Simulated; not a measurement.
## P_O in Al2O3 (R-3c), charge −1

Aim: the structure, spin and electronic states of P_O in Al2O3 (R-3c) with charge −1. The model is a cell of 80 host atoms with 1 O taken out and 1 P put in.

Main program and level: unnamed code; plane-wave PAW DFT, PBEsol, PBE and LDA; relaxation and single points of a defect supercell at fixed charge in a uniform background.

### Step 1. Set-up

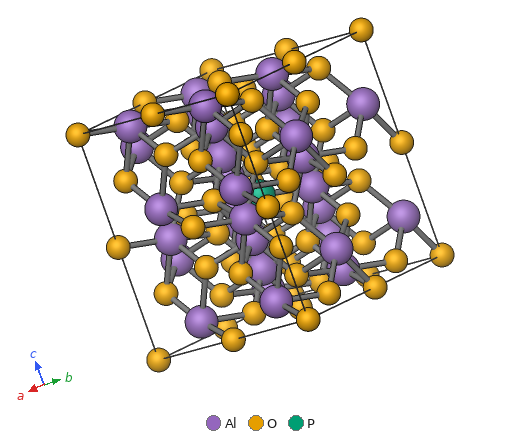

The cell as given, slightly off an axis (aluminium purple, oxygen orange, phosphorus teal). Bonds to atoms that aren't drawn are left out. Some periodic images of atoms are drawn too.

The cell holds 80 atoms: 32 Al, 47 O and 1 P. Cell: a = 10.280 Å, b = 10.280 Å, c = 10.280 Å, α = 55.3°, β = 55.3°, γ = 55.3°. It derives from Al2O3 (space group R-3c). Nearest the centre at fractional (0.625, 0.278, 0.472): P49 at 0.00 Å, Al2 at 1.86 Å, Al41 at 1.86 Å, Al53 at 1.97 Å, Al54 at 1.97 Å, O80 at 2.53 Å, O16 at 2.53 Å, O18 at 2.62 Å. The cell carries charge −1.

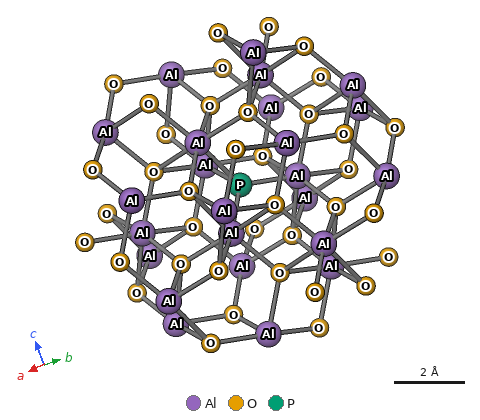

The atoms within 5 Å of the centre.

Coordinates:

```xyz
80
Lattice="4.7739 2.7562 8.6765 -4.7739 2.7562 8.6765 0.0000 -5.5124 8.6765" Properties=species:S:1:pos:R:3 pbc="T T T"
Al    0.0000    0.0000    8.4326
Al    0.0000    0.0000   11.0896
Al    0.0000    0.0000    1.9252
Al    0.0000    0.0000    4.5822
O     0.9268   -1.3781    5.4228
O     1.6569    0.1136    7.5920
O    -1.6569   -0.1136    5.4228
O     0.7301    1.4917    5.4228
O    -0.7301   -1.4917    7.5920
O    -0.9268    1.3781    7.5920
Al    0.0000   -2.7562   12.7708
Al    0.0000   -2.7562   15.4279
Al    0.0000   -2.7562    6.2634
Al    0.0000   -2.7562    8.9205
O     0.9268   -4.1343    9.7611
O     1.6569   -2.6426   11.9302
O    -1.6569   -2.8698    9.7611
O     0.7301   -1.2645    9.7611
O    -0.7301   -4.2479   11.9302
O    -0.9268   -1.3781   11.9302
Al   -2.3869    1.3781   12.7708
Al   -2.3869    1.3781   15.4279
Al   -2.3869    1.3781    6.2634
Al   -2.3869    1.3781    8.9205
O    -1.4601    0.0000    9.7611
O    -0.7301    1.4917   11.9302
O    -4.0438    1.2645    9.7611
O    -1.6569    2.8698    9.7611
O    -3.1170   -0.1136   11.9302
O    -3.3137    2.7562   11.9302
Al   -2.3869   -1.3781   17.1091
Al   -2.3869   -1.3781   19.7662
Al   -2.3869   -1.3781   10.6017
Al   -2.3869   -1.3781   13.2588
O    -1.4601   -2.7562   14.0994
O    -0.7301   -1.2645   16.2685
O    -4.0438   -1.4917   14.0994
O    -1.6569    0.1136   14.0994
O    -3.1170   -2.8698   16.2685
O    -3.3137    0.0000   16.2685
Al    2.3869    1.3781   12.7708
Al    2.3869    1.3781   15.4279
Al    2.3869    1.3781    6.2634
Al    2.3869    1.3781    8.9205
O     3.3137    0.0000    9.7611
O     4.0438    1.4917   11.9302
O     0.7301    1.2645    9.7611
O     3.1170    2.8698    9.7611
P     1.6569   -0.1136   11.9302
O     1.4601    2.7562   11.9302
Al    2.3869   -1.3781   17.1091
Al    2.3869   -1.3781   19.7662
Al    2.3869   -1.3781   10.6017
Al    2.3869   -1.3781   13.2588
O     3.3137   -2.7562   14.0994
O     4.0438   -1.2645   16.2685
O     0.7301   -1.4917   14.0994
O     3.1170    0.1136   14.0994
O     1.6569   -2.8698   16.2685
O     1.4601    0.0000   16.2685
Al    0.0000    2.7562   17.1091
Al    0.0000    2.7562   19.7662
Al    0.0000    2.7562   10.6017
Al    0.0000    2.7562   13.2588
O     0.9268    1.3781   14.0994
O     1.6569    2.8698   16.2685
O    -1.6569    2.6426   14.0994
O     0.7301    4.2479   14.0994
O    -0.7301    1.2645   16.2685
O    -0.9268    4.1343   16.2685
Al    0.0000    0.0000   21.4474
Al    0.0000    0.0000   24.1045
Al    0.0000    0.0000   14.9400
Al    0.0000    0.0000   17.5970
O     0.9268   -1.3781   18.4376
O     1.6569    0.1136   20.6068
O    -1.6569   -0.1136   18.4376
O     0.7301    1.4917   18.4376
O    -0.7301   -1.4917   20.6068
O    -0.9268    1.3781   20.6068
```

The host's dielectric constants go in as inputs: (3.30, 3.30, 3.26) for the electrons alone, (9.72, 9.72, 11.81) with the ions, computed on the host (DFPT, PBEsol).

The cell's shortest repeat is 9.5 Å.

### Step 2. Relaxing the atoms, PBEsol

The atoms start from small random displacements, which break the site symmetry. Forces are taken at one point at (¼, ¼, ¼). The cell holds 1 electron more than the neutral one, with a uniform background that keeps it neutral on the whole.

Contents of qm1.relax/input.yaml:

```yaml
crystal:
  lattice:
    - [2.38693371, 1.37809682, 4.33826903]
    - [-2.38693371, 1.37809682, 4.33826903]
    - [0.0, -2.75619364, 4.33826903]
  atoms:
    - { symbol: Al, position: [0.64792089, 0.64792089, 0.64792089] }
    - { symbol: Al, position: [0.85207911, 0.85207911, 0.85207911] }
    - { symbol: Al, position: [0.14792089, 0.14792089, 0.14792089] }
    - { symbol: Al, position: [0.35207911, 0.35207911, 0.35207911] }
    - { symbol: O, position: [0.44414023, 0.05585977, 0.75] }
    - { symbol: O, position: [0.94414023, 0.25, 0.55585977] }
    - { symbol: O, position: [0.05585977, 0.75, 0.44414023] }
    - { symbol: O, position: [0.75, 0.44414023, 0.05585977] }
    - { symbol: O, position: [0.25, 0.55585977, 0.94414023] }
    - { symbol: O, position: [0.55585977, 0.94414023, 0.25] }
  supercell: [2, 2, 2]
  defects: [{ substitution: { at: 48, symbol: P } }]
total_charge: -1
basis:
  ecutwfc: 420
  xc_grid: 2
hamiltonian:
  xc: pbesol
kpoints:
  mp_grid: { grid: [1, 1, 1], shift: [0.25, 0.25, 0.25] }
scf:
  occupations: { method: fixed }
  max_iter: 100
output:
  forces: true
  charged_corrections: { epsilon: [3.3, 3.3, 3.26], static_epsilon: [9.72, 9.72, 11.81] }
relax:
  f_tol: 0.03
  max_steps: 80
  random_displacement: { seed: 5041 }
checkpoint:
  write: "../qm1.relax.run"
  compress: false
  write_wavefunctions: true
  write_every: 100000
```

Started as:

```bash
$ dft run input.yaml --threads 2 --pin off --max-ram 3768MiB --backend cpu --events-out ev --progress --plain --runs-dir out
```

Numbers of over 12 decimals in the logs are rounded to 6 here.

Output:

```text
[... repeated set-up lines and file paths are left out, and long positions are rounded to six places ...]
Engine: dft, aarch64-unknown-linux-gnu
Pseudopotentials: kind: paw
Pseudopotential: Al, paw, valence charge 3, recommended cutoff 420 eV (normal), Al.paw
Pseudopotential: O, paw, valence charge 6, recommended cutoff 420 eV (normal), O.paw
Pseudopotential: P, paw, valence charge 5, recommended cutoff 420 eV (normal), P.paw
Functional definition: PBEsol
  exchange = pbesol_x
  correlation = pbesol_c
Crystal: 80 atoms, lattice volume = 684.980 Å³
Basis set: ecut = 420 eV, 13367 PW (Γ), exchange–correlation on 144×144×144 points (8 copies of the dense FFT grid, shifted against one another)
Bands: 272, of which v1, the nominal top of the filled ones, is band 192 counted from 1 (191 counted from 0)
Symmetry: 1 space group operations
k-points: 1
Non-local potential: Al, projectors of the file, l = 0: 2, l = 1: 2, l = 2: 1
Non-local potential: O, projectors of the file, l = 0: 2, l = 1: 2, l = 2: 1
Non-local potential: P, projectors of the file, l = 0: 2, l = 1: 2, l = 2: 2
PAW form: soft (Blöchl's): semilocal exchange-correlation on the pseudo side does not see the compensation charge
PAW frozen core: Al, regenerated for the run's functional, and the local potential with it (the file was generated under x = pbe(κ = 0.804, μ = 0.219515), c = pbe(β = 0.066725))
PAW frozen core: O, regenerated for the run's functional, and the local potential with it (the file was generated under x = pbe(κ = 0.804, μ = 0.219515), c = pbe(β = 0.066725))
PAW frozen core: P, regenerated for the run's functional, and the local potential with it (the file was generated under x = pbe(κ = 0.804, μ = 0.219515), c = pbe(β = 0.066725))
PAW one-centre angular grid: Al, 110 points (default); XC on 64 Gauss nodes
PAW one-centre angular grid: O, 110 points (default); XC on 64 Gauss nodes
PAW one-centre angular grid: P, 110 points (default); XC on 64 Gauss nodes
Initial density: superposition of atomic densities (neutral atoms scaled as one to the charged cell's electrons: chi_scale 0, normalization atom), corrected by the library's trained network
Initial wavefunctions: pseudopotential atomic-orbital guess
Functional: x = pbesol(κ = 0.804, μ = 0.123457), c = pbesol(β = 0.046)
SCF iter   1: F=—  HF=-43982.799986 eV  |F-HF|=—  |Δ(HF+E_count)|=         —  Δρ=2.09e-2  dr2=2.25e0  ethr=1.77e-3  ⟨swp⟩=6.0  Hψ=875  notcnv=0  defer=78
preconditioner: auto → Resta (q_TF=auto, 2.477 Å⁻¹)  ε∞=3.6  [insulator: Δε(μ)=4.030 eV  Ē_g=17.159 eV  n_scr=174 (ndim 8)  ℏωp=27.8 eV  f_vac=0.000  ε∞_Penn≈3.6]
SCF iter   2: F=—  HF=-43982.125956 eV  |F-HF|=—  |Δ(HF+E_count)|=   6.74e-1  Δρ=2.75e-3  dr2=3.20e-2  ethr=5.86e-4  ⟨swp⟩=2.0  Hψ=425  notcnv=0  defer=78
SCF iter   3: F=—  HF=-43982.124867 eV  |F-HF|=—  |Δ(HF+E_count)|=   1.09e-3  Δρ=1.43e-3  dr2=1.02e-2  ethr=8.33e-6  ⟨swp⟩=2.0  Hψ=343  notcnv=0  defer=78
SCF iter   4: F=—  HF=-43982.125270 eV  |F-HF|=—  |Δ(HF+E_count)|=   4.04e-4  Δρ=3.37e-4  dr2=5.28e-4  ethr=2.65e-6  ⟨swp⟩=2.0  Hψ=419  notcnv=0  defer=78
SCF iter   5: F=—  HF=-43982.125179 eV  |F-HF|=—  |Δ(HF+E_count)|=   9.07e-5  Δρ=9.97e-5  dr2=4.93e-5  ethr=1.37e-7  ⟨swp⟩=2.0  Hψ=387  notcnv=0  defer=78
SCF iter   6: F=-43982.125193 eV  HF=-43982.125194 eV  |F-HF|=7.28e-7  |Δ(HF+E_count)|=   1.47e-5  Δρ=2.77e-5  dr2=3.89e-6  ethr=5.86e-9  ⟨swp⟩=4.0  Hψ=743  notcnv=0
SCF 1 converged in 6 iterations: F = -43982.125193 eV  dr2 = 3.89e-6
  greatest PAW one-centre occupation: 0.861 electrons in one spin orbital (limit 2), on the O atom at site 15 (counted from 0), in its partial waves of l = 0
relax step   1: F+E_penalty+E_count = -43982.12519340 eV  Δ(F+E_penalty+E_count) = +0.000e0 eV  max|allowed force component| = 1.155e1 eV/Å  Δτ_max = 0.0000 Å  (6 SCF iters, dr2 threshold 2.25e-5 eV, accepted)
[... the SCF cycles and remarks between the steps are left out from here to the last step ...]
relax step   2: F+E_penalty+E_count = -43988.61617860 eV  Δ(F+E_penalty+E_count) = -6.491e0 eV  max|allowed force component| = 3.405e0 eV/Å  Δτ_max = 0.1997 Å  (6 SCF iters, dr2 threshold 1.00e-4 eV, accepted)
relax step   3: F+E_penalty+E_count = -43990.68037644 eV  Δ(F+E_penalty+E_count) = -2.064e0 eV  max|allowed force component| = 5.168e-1 eV/Å  Δτ_max = 0.1747 Å  (6 SCF iters, dr2 threshold 1.00e-4 eV, accepted)
relax step   4: F+E_penalty+E_count = -43990.78997459 eV  Δ(F+E_penalty+E_count) = -1.096e-1 eV  max|allowed force component| = 3.436e-1 eV/Å  Δτ_max = 0.0436 Å  (5 SCF iters, dr2 threshold 1.67e-5 eV, accepted)
relax step   5: F+E_penalty+E_count = -43990.79842912 eV  Δ(F+E_penalty+E_count) = -8.455e-3 eV  max|allowed force component| = 1.198e-2 eV/Å  Δτ_max = 0.0103 Å  (4 SCF iters, dr2 threshold 7.38e-6 eV, accepted)
iter 1 solved again at ethr=1.56e-9 eV; its pass at ethr=3.10e-3 eV (dr2=5.99e-6 eV) is discarded
SCF iter   1: F=—  HF=-43990.798407 eV  |F-HF|=—  |Δ(HF+E_count)|=         —  Δρ=3.27e-5  dr2=5.99e-6  ethr=1.56e-9  ⟨swp⟩=1.0  Hψ=618  notcnv=0  defer=72
SCF iter   2: F=—  HF=-43990.798431 eV  |F-HF|=—  |Δ(HF+E_count)|=   2.42e-5  Δρ=1.42e-5  dr2=1.54e-6  ethr=1.56e-9  ⟨swp⟩=2.0  Hψ=380  notcnv=0  defer=72
SCF iter   3: F=—  HF=-43990.798431 eV  |F-HF|=—  |Δ(HF+E_count)|=   2.64e-7  Δρ=7.40e-6  dr2=4.03e-7  ethr=4.00e-10  ⟨swp⟩=3.0  Hψ=390  notcnv=0  defer=72
SCF iter   4: F=-43990.798431 eV  HF=-43990.798431 eV  |F-HF|=1.58e-9  |Δ(HF+E_count)|=   8.91e-8  Δρ=1.02e-6  dr2=5.37e-9  ethr=2.60e-11  ⟨swp⟩=2.0  Hψ=780  notcnv=0
SCF 6 converged in 4 iterations: F = -43990.798431 eV  dr2 = 5.37e-9
relax step   6: F+E_penalty+E_count = -43990.79843106 eV  Δ(F+E_penalty+E_count) = -1.946e-6 eV  max|allowed force component| = 1.188e-2 eV/Å  Δτ_max = 0.0000 Å  (4 SCF iters, accepted)
NSCF: frozen V_eff on 1 k-points
the band table was solved once a step of the walk had ended and its energy, with any forces and stress, was formed, with the checks that follow a solve (1414 applications of the Hamiltonian). They found nothing against the state; [...]
SCF converged after 4 iterations
Free energy (F): -43990.798431 eV
Harris-Foulkes:  -43990.798431 eV  (|F-HF|=1.58e-9)
Internal energy: -43990.798431 eV  (E = F + TS)
E sigma→0 (E₀):  -43990.798431 eV
Fermi energy:    10.730453 eV
--- Per-component energies (eV) ---
  E_band       = 545.180118
  E_kinetic    = 9369.144704
  E_local      = -15673.633178  (includes V_loc(G=0)·N_el)
  E_nonlocal   = 2612.426231
  E_hartree    = 5806.958471
  E_xc         = -4854.705014
  E_vxc        = -5533.304689  (∫ρ·V_xc dr)
  E_paw        = -22303.145508  (= ΣΔE_a)
  E_vpaw       = -1843.489460  (= ΣTr[D̂ρ^β])
  E_aug_tail   = 0.118937  (compensation charges beyond the density's cutoff)
  E_ewald      = -18950.280150
  E_core_change = 2.317077  (= ΣΔE_core)
  E_smearing   = -0.000000  (= −TS)
  E_closure    = 0.000000  (closes the sum)
  E_deformation_potential = -18.791850  (in the stress; not in F)
  Σ components = -43990.798431   (vs F -43990.798431, Δ=0.00e0)
--- Forces (eV/Å), atoms counted from 1 ---
  atom   1  Al    -0.00017961     0.00402632    -0.00001427
  atom   2  Al    -0.01124886     0.00209476    -0.00159072
  [... 13 atoms left out ...]
  atom  16  O     -0.00106736    -0.00434403    -0.00342457
  [... 1 atom left out ...]
  atom  18  O     -0.00630194    -0.00488426    -0.00755359
  [... 22 atoms left out ...]
  atom  41  Al     0.00300775     0.01188258     0.00846105
  [... 7 atoms left out ...]
  atom  49  P     -0.00336410     0.00334150    -0.00325927
  [... 3 atoms left out ...]
  atom  53  Al    -0.00059163     0.00402006    -0.00484087
  atom  54  Al    -0.00025795     0.00360686     0.00659488
  [... 2 atoms left out ...]
  atom  57  O      0.00126516    -0.00613766     0.00391441
  atom  58  O      0.00956786     0.00366486     0.00636741
  [... 21 atoms left out ...]
  atom  80  O      0.00235087    -0.00317962     0.00180568
  max |Σ_I F_I| component: 1.51e-5 eV/Å
--- Charged-cell corrections in eV (Makov–Payne, q = -1.000 e, ε = [9.720, 9.720, 11.810]) ---
  F (periodic)     = -43990.798431  (uncorrected; the corrections below are reported, never added to it)
  E_corr1          = +0.227441  (monopole, q²α_M/2ε̄L, of the cell on which ε is isotropic)
  F Makov-Payne    = -43990.570990  (F + E_corr1; no measured alignment; for a localised charge, not one spread in a band: unchecked)
  no potential alignment in this run, which stands beside a crystal: run the host's input off dft write-host-input, and read the two finished runs by dft place-levels (neither reads a slab, a wire or a sheet, whose cell leaves a vacuum)
--- Band table (eV) ---
  k-point 0: bands = ["-11.4822", "-10.9685", "-10.5763", "-10.5643", [... 264 left out ...] "20.6254", "20.6641", "20.7347", "20.7599"]
--- Relaxed structure (6 steps of the walk, 6 accepted, 0 SCFs on fresh bases) ---
  F+E_penalty+E_count = -43990.79843106 eV   max|allowed force component| = 1.188e-2 eV/Å
  atoms:
    - { symbol: Al, position: [0.323026, 0.320074, 0.324202] }
    - { symbol: Al, position: [0.394484, 0.453660, 0.420245] }
    [... 13 atoms left out ...]
    - { symbol: O, position: [0.465161, 0.117250, 0.789852] }
    [... 1 atom left out ...]
    - { symbol: O, position: [0.362220, 0.219473, 0.529241] }
    [... 22 atoms left out ...]
    - { symbol: Al, position: [0.855316, 0.328659, 0.295214] }
    [... 7 atoms left out ...]
    - { symbol: P, position: [0.624878, 0.291441, 0.457617] }
    [... 3 atoms left out ...]
    - { symbol: Al, position: [0.562581, 0.069086, 0.579135] }
    - { symbol: Al, position: [0.687179, 0.169793, 0.679964] }
    [... 2 atoms left out ...]
    - { symbol: O, position: [0.527375, 0.373114, 0.732087] }
    - { symbol: O, position: [0.887515, 0.219736, 0.529578] }
    [... 21 atoms left out ...]
    - { symbol: O, position: [0.784675, 0.959138, 0.631740] }
```

Wall time 92 s (2 threads of Arm Neoverse V2, shared host); peak memory 1.4 GiB; 3 min of CPU time.

Relaxation path:

| step | energy less that of the first step (eV) | largest force component (eV/Å) |
| --- | --- | --- |
| 1 | 0.0000 | 11.5546 |
| 2 | -6.4910 | 3.4054 |
| 3 | -8.5552 | 0.5168 |
| 4 | -8.6648 | 0.3436 |
| 5 | -8.6732 | 0.0120 |
| 6 | -8.6732 | 0.0119 |

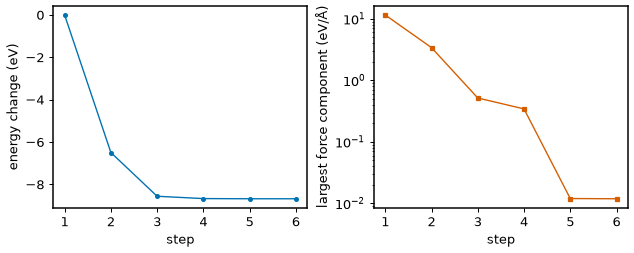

Energy and largest force along the relaxation.

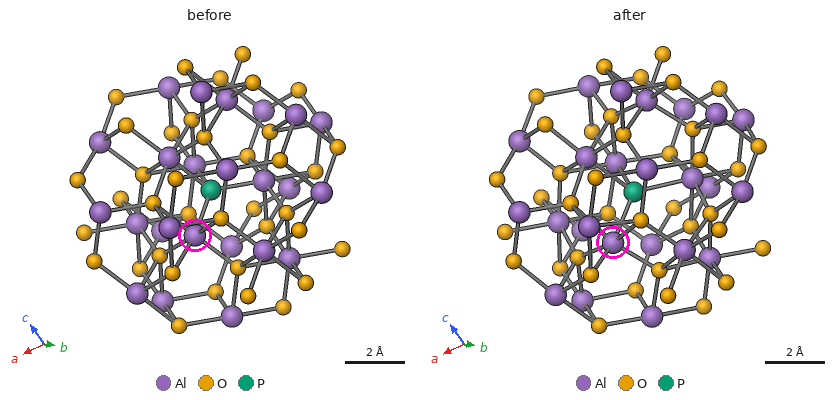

Before and after: the atoms that start within 5 Å of the centre. Al41, which moves most, is ringed if it is among them.

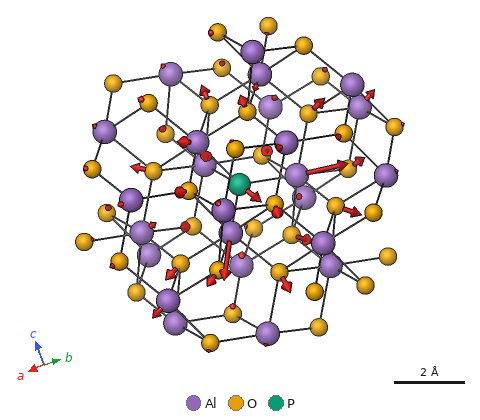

Displacements in the relaxation from the typed sites near the centre, exaggerated, the mean shift taken out; the longest in the cell stands for 0.29 Å.

The atoms that moved most (Å, from the sites as typed, ahead of the random displacement, the mean shift of all atoms taken out):

| atom | dx | dy | dz | length |
| --- | --- | --- | --- | --- |
| Al41 | 0.126 | 0.256 | 0.073 | 0.294 |
| Al2 | -0.284 | 0.019 | -0.075 | 0.294 |
| O65 | 0.005 | 0.101 | 0.106 | 0.146 |
| O47 | -0.090 | 0.046 | -0.106 | 0.146 |
| O50 | -0.015 | 0.129 | 0.041 | 0.136 |
| O26 | -0.104 | 0.078 | -0.041 | 0.136 |
| O58 | 0.070 | 0.017 | 0.112 | 0.133 |
| O18 | -0.050 | -0.052 | -0.112 | 0.133 |

The largest force component ends at 0.0119 eV/Å, within the tolerance of 0.03 eV/Å. The energy fell by 8.67 eV, counted from the randomly displaced start.

Neighbours of P49 at the end:

| atom | distance (Å) |
| --- | --- |
| Al41 | 2.086 |
| Al2 | 2.086 |
| Al54 | 2.168 |
| Al53 | 2.169 |
| O16 | 2.753 |
| O80 | 2.753 |
| O58 | 2.787 |
| O18 | 2.788 |
| O65 | 2.792 |
| O47 | 2.792 |

(Part 1 of 2 ends here.)

[Logs are printed without paths, hosts, clocks, repeated set-up lines and the standing remarks that a program may print on its own settings, such as how far it seeks lower states.]

[Hosts, paths, dates, database ids (printed as entryN), source tags and the programs' standing remarks are cut or masked in the printed files.]

[A defect's name tells the site on which it was built; relaxed atoms can leave that site.]

[For some hosts the program warned that the k-mesh of the response run may be too coarse for force constants and the static dielectric constant; such warnings are not shown here.]
